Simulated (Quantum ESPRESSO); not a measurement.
# Mn2Sb: cost and accuracy of cutoff, mesh and threshold together, part 2 of 2

Two starts of Mn2Sb are run at each rung of cutoff, mesh and threshold together.

Quantum ESPRESSO 7.5; PBEsol; plane waves with GBRV 1.5 PBEsol potentials, no spin-orbit coupling (settings of the first rung).

So far, largest spin moment in the atom's sphere (μB): step 2 (rung 1, start ferro ++++) 3.68; step 3 (rung 1, start antiferro ++--) 3.80; step 4 (rung 2, start ferro ++++) 3.64; step 5 (rung 2, start antiferro ++--) 3.73; step 6 (rung 3, start ferro ++++) 3.61.

## 7. Rung 3, start antiferro ++--

Input file pw.in:

```
&CONTROL
  calculation = 'scf'
  prefix = 'pwscf'
  outdir = './tmp'
  pseudo_dir = './pseudo'
  disk_io = 'nowf'
/
&SYSTEM
  ibrav = 0
  celldm(1) = 8
  nat = 6
  ntyp = 3
  ecutwfc = 40
  ecutrho = 280
  nbnd = 57
  occupations = 'smearing'
  smearing = 'fd'
  degauss = 0.00734986
  nspin = 2
  starting_magnetization(1) = 0.2333
  starting_magnetization(2) = -0.2333
  starting_magnetization(3) = 0
/
&ELECTRONS
  conv_thr = 1.2d-08
  electron_maxstep = 150
  mixing_beta = 0.3
/
ATOMIC_SPECIES
Mn1    54.9380 mn_pbesol_v1.5.uspp.F.UPF
Mn2    54.9380 mn_pbesol_v1.5.uspp.F.UPF
Sb    121.7600 sb_pbesol_v1.4.uspp.F.UPF
CELL_PARAMETERS alat
   0.9632878920280    0.0000000000000    0.0000000000000
   0.0000000000000    0.9632878920280    0.0000000000000
   0.0000000000000    0.0000000000000    1.5488667748964
ATOMIC_POSITIONS crystal
Mn1     0.0000000000    0.0000000000    0.0000000000
Mn1     0.5000000000    0.5000000000    0.0000000000
Mn2     0.5000000000    0.0000000000    0.2897000000
Mn2     0.0000000000    0.5000000000    0.7103000000
Sb      0.5000000000    0.0000000000    0.7207000000
Sb      0.0000000000    0.5000000000    0.2793000000
K_POINTS automatic
8 8 4 0 0 0
```

Started as:

```bash
> OMP_NUM_THREADS=1 mpirun -n 4 pw.x -nk 4 -in pw.in > pw.out
```

The log of the run:

```text
     [... lines left out ...]
Program PWSCF v.7.5 starts
     [... lines left out ...]
     number of atoms/cell      =            6
     [... lines left out ...]
     number of electrons       =        90.00
     number of Kohn-Sham states=           57
     kinetic-energy cutoff     =      40.0000  Ry
     charge density cutoff     =     280.0000  Ry
     scf convergence threshold =      1.2E-08
     [... lines left out ...]
     16 Sym. Ops., with inversion, found ( 8 have fractional translation)
     [... lines left out ...]
     number of k points=    45  Fermi-Dirac smearing, width (Ry)=  0.0073
     [... lines left out ...]
     iteration # 19     ecut=    40.00 Ry     beta= 0.30
     [... lines left out ...]
     Magnetic moment per site  (integrated on atomic sphere of radius R)
     atom   1 (R=0.267)  charge= 13.7386  magn=  2.7639
     atom   2 (R=0.267)  charge= 13.7386  magn=  2.7639
     atom   3 (R=0.272)  charge= 13.6369  magn= -3.7501
     atom   4 (R=0.272)  charge= 13.6369  magn= -3.7501
     atom   5 (R=0.267)  charge= 12.3888  magn= -0.0175
     atom   6 (R=0.267)  charge= 12.3888  magn= -0.0175
     [... lines left out ...]
     the Fermi energy is    13.6526 ev
!    total energy              =   -1213.45471874 Ry
     estimated scf accuracy    <          7.7E-10 Ry
     smearing contrib. (-TS)   =      -0.01126550 Ry
     [... lines left out ...]
     total magnetization       =    -2.20 Bohr mag/cell
     absolute magnetization    =    13.81 Bohr mag/cell
     convergence has been achieved in  19 iterations
```

Run time: 2.5 min. Hardware: 4 MPI ranks of Arm Neoverse V1, shared host; peak memory 0.8 GiB; 9.8 min of CPU time.

Read from the output:

| Item | Value |
| --- | --- |
| magnetization | -2.198 μB |
| final state | ferrimagnetic |
| largest moment | 3.750 μB |

## 8. Rung 4, start ferro ++++

Input file pw.in:

```
&CONTROL
  calculation = 'scf'
  prefix = 'pwscf'
  outdir = './tmp'
  pseudo_dir = './pseudo'
  disk_io = 'nowf'
/
&SYSTEM
  ibrav = 0
  celldm(1) = 8
  nat = 6
  ntyp = 2
  ecutwfc = 52
  ecutrho = 364
  nbnd = 64
  occupations = 'smearing'
  smearing = 'fd'
  degauss = 0.00734986
  nspin = 2
  starting_magnetization(1) = 0.2333
  starting_magnetization(2) = 0
/
&ELECTRONS
  conv_thr = 6d-10
  electron_maxstep = 150
  mixing_beta = 0.3
/
ATOMIC_SPECIES
Mn     54.9380 mn_pbesol_v1.5.uspp.F.UPF
Sb    121.7600 sb_pbesol_v1.4.uspp.F.UPF
CELL_PARAMETERS alat
   0.9632878920280    0.0000000000000    0.0000000000000
   0.0000000000000    0.9632878920280    0.0000000000000
   0.0000000000000    0.0000000000000    1.5488667748964
ATOMIC_POSITIONS crystal
Mn      0.0000000000    0.0000000000    0.0000000000
Mn      0.5000000000    0.5000000000    0.0000000000
Mn      0.5000000000    0.0000000000    0.2897000000
Mn      0.0000000000    0.5000000000    0.7103000000
Sb      0.5000000000    0.0000000000    0.7207000000
Sb      0.0000000000    0.5000000000    0.2793000000
K_POINTS automatic
10 10 6 0 0 0
```

The log of the run:

```text
     [... lines left out ...]
Program PWSCF v.7.5 starts
     [... lines left out ...]
     number of atoms/cell      =            6
     [... lines left out ...]
     number of electrons       =        90.00
     number of Kohn-Sham states=           64
     kinetic-energy cutoff     =      52.0000  Ry
     charge density cutoff     =     364.0000  Ry
     scf convergence threshold =      6.0E-10
     [... lines left out ...]
     16 Sym. Ops., with inversion, found ( 8 have fractional translation)
     [... lines left out ...]
     number of k points=    84  Fermi-Dirac smearing, width (Ry)=  0.0073
     [... lines left out ...]
     iteration # 20     ecut=    52.00 Ry     beta= 0.30
     [... lines left out ...]
     Magnetic moment per site  (integrated on atomic sphere of radius R)
     atom   1 (R=0.267)  charge= 13.7420  magn=  2.7873
     atom   2 (R=0.267)  charge= 13.7420  magn=  2.7873
     atom   3 (R=0.267)  charge= 13.5844  magn=  3.6090
     atom   4 (R=0.267)  charge= 13.5844  magn=  3.6090
     atom   5 (R=0.267)  charge= 12.3679  magn= -0.0906
     atom   6 (R=0.267)  charge= 12.3679  magn= -0.0906
     [... lines left out ...]
     the Fermi energy is    13.6096 ev
!    total energy              =   -1213.42954819 Ry
     estimated scf accuracy    <          3.4E-10 Ry
     smearing contrib. (-TS)   =      -0.01456645 Ry
     [... lines left out ...]
     total magnetization       =    12.93 Bohr mag/cell
     absolute magnetization    =    13.60 Bohr mag/cell
     convergence has been achieved in  20 iterations
```

The job ended after 7.6 min (4 MPI ranks; peak memory 1.5 GiB).

This step gave:

```yaml
magnetization: 12.93 μB
final_state: ferromagnetic
largest_moment: 3.609 μB
```

## 9. Rung 4, start antiferro ++--

Input file pw.in:

```
&CONTROL
  calculation = 'scf'
  prefix = 'pwscf'
  outdir = './tmp'
  pseudo_dir = './pseudo'
  disk_io = 'nowf'
/
&SYSTEM
  ibrav = 0
  celldm(1) = 8
  nat = 6
  ntyp = 3
  ecutwfc = 52
  ecutrho = 364
  nbnd = 57
  occupations = 'smearing'
  smearing = 'fd'
  degauss = 0.00734986
  nspin = 2
  starting_magnetization(1) = 0.2333
  starting_magnetization(2) = -0.2333
  starting_magnetization(3) = 0
/
&ELECTRONS
  conv_thr = 6d-10
  electron_maxstep = 150
  mixing_beta = 0.3
/
ATOMIC_SPECIES
Mn1    54.9380 mn_pbesol_v1.5.uspp.F.UPF
Mn2    54.9380 mn_pbesol_v1.5.uspp.F.UPF
Sb    121.7600 sb_pbesol_v1.4.uspp.F.UPF
CELL_PARAMETERS alat
   0.9632878920280    0.0000000000000    0.0000000000000
   0.0000000000000    0.9632878920280    0.0000000000000
   0.0000000000000    0.0000000000000    1.5488667748964
ATOMIC_POSITIONS crystal
Mn1     0.0000000000    0.0000000000    0.0000000000
Mn1     0.5000000000    0.5000000000    0.0000000000
Mn2     0.5000000000    0.0000000000    0.2897000000
Mn2     0.0000000000    0.5000000000    0.7103000000
Sb      0.5000000000    0.0000000000    0.7207000000
Sb      0.0000000000    0.5000000000    0.2793000000
K_POINTS automatic
10 10 6 0 0 0
```

The log of the run:

```text
     [... lines left out ...]
Program PWSCF v.7.5 starts
     [... lines left out ...]
     number of atoms/cell      =            6
     [... lines left out ...]
     number of electrons       =        90.00
     number of Kohn-Sham states=           57
     kinetic-energy cutoff     =      52.0000  Ry
     charge density cutoff     =     364.0000  Ry
     scf convergence threshold =      6.0E-10
     [... lines left out ...]
     16 Sym. Ops., with inversion, found ( 8 have fractional translation)
     [... lines left out ...]
     number of k points=    84  Fermi-Dirac smearing, width (Ry)=  0.0073
     [... lines left out ...]
     iteration # 19     ecut=    52.00 Ry     beta= 0.30
     [... lines left out ...]
     Magnetic moment per site  (integrated on atomic sphere of radius R)
     atom   1 (R=0.267)  charge= 13.7384  magn=  2.7659
     atom   2 (R=0.267)  charge= 13.7384  magn=  2.7659
     atom   3 (R=0.272)  charge= 13.6375  magn= -3.7506
     atom   4 (R=0.272)  charge= 13.6375  magn= -3.7506
     atom   5 (R=0.267)  charge= 12.3882  magn= -0.0173
     atom   6 (R=0.267)  charge= 12.3882  magn= -0.0173
     [... lines left out ...]
     the Fermi energy is    13.6515 ev
!    total energy              =   -1213.45871094 Ry
     estimated scf accuracy    <          4.0E-10 Ry
     smearing contrib. (-TS)   =      -0.01094968 Ry
     [... lines left out ...]
     total magnetization       =    -2.19 Bohr mag/cell
     absolute magnetization    =    13.82 Bohr mag/cell
     convergence has been achieved in  19 iterations
```

It took 6.9 min on 4 MPI ranks; peak memory 1.4 GiB.

This step gave:

| Quantity | Value |
| --- | --- |
| magnetization | -2.194 μB |
| final state | ferrimagnetic |
| largest moment | 3.751 μB |

## 10. The rungs together

Ferrimagnetic means that a moment over 0.15 μB on a transition or rare-earth metal, induced ones included, opposes the net moment. Ladder, by row:

| rung | cutoff (eV) | mesh | state from the first start | state from the second start | second less first (meV a seeded atom) | moment, first (μB) | moment, second (μB) | CPU time (s) |
| --- | --- | --- | --- | --- | --- | --- | --- | --- |
| 1 | 299 | 4x4x2 | ferromagnetic | ferrimagnetic | -62.6 | 3.68 | 3.798 | 128.2 |
| 2 | 408 | 4x4x4 | ferromagnetic | ferrimagnetic | -109.9 | 3.637 | 3.735 | 326 |
| 3 | 544 | 8x8x4 | ferromagnetic | ferrimagnetic | -98.67 | 3.606 | 3.75 | 1162 |
| 4 | 707 | 10x10x6 | ferromagnetic | ferrimagnetic | -99.19 | 3.609 | 3.751 | 3482 |

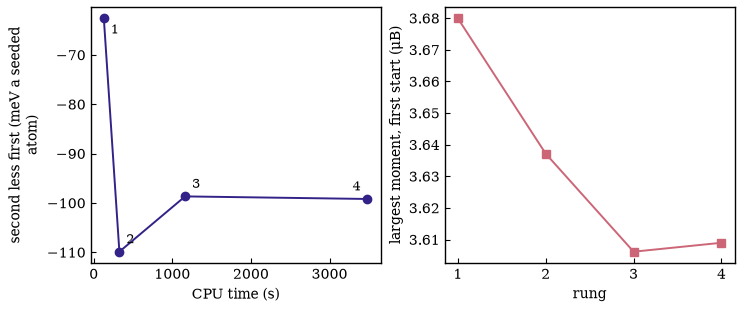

Result against cost, rungs numbered as in the table, and the moment by rung.

## 11. What came out

* range of the largest moment, first start: 3.61 to 3.68 μB; second start 3.73 to 3.80 μB
* range of CPU time: 2.1 min to 58 min
* range of the energy difference: -110 to -62.6 meV a seeded atom
* first rung that agrees with the last (margins below): 3

**Reading.** From rung 3 on the states are those of the last rung, the moments stay within 0.05 μB of it and the difference within 5.0 meV; rung 3 took 33 % of its CPU time. Energies are free energies at an electronic temperature of 1160 K, which lowers moments and differences where the moments are itinerant.

[Logs and program files are shortened in this print: banners, set-up blocks, solver, clock and traceback lines can be left out without a mark of their own.]

[Logs are printed without paths, hosts, clocks, repeated set-up lines and the standing remarks that a program may print on its own settings, such as how far it seeks lower states.]

[Hosts, paths, dates, database ids (printed as entryN), source tags and the programs' standing remarks are cut or masked in the printed files.]

[Where a cell is said to come from a database of computed structures, the database is the Materials Project.]
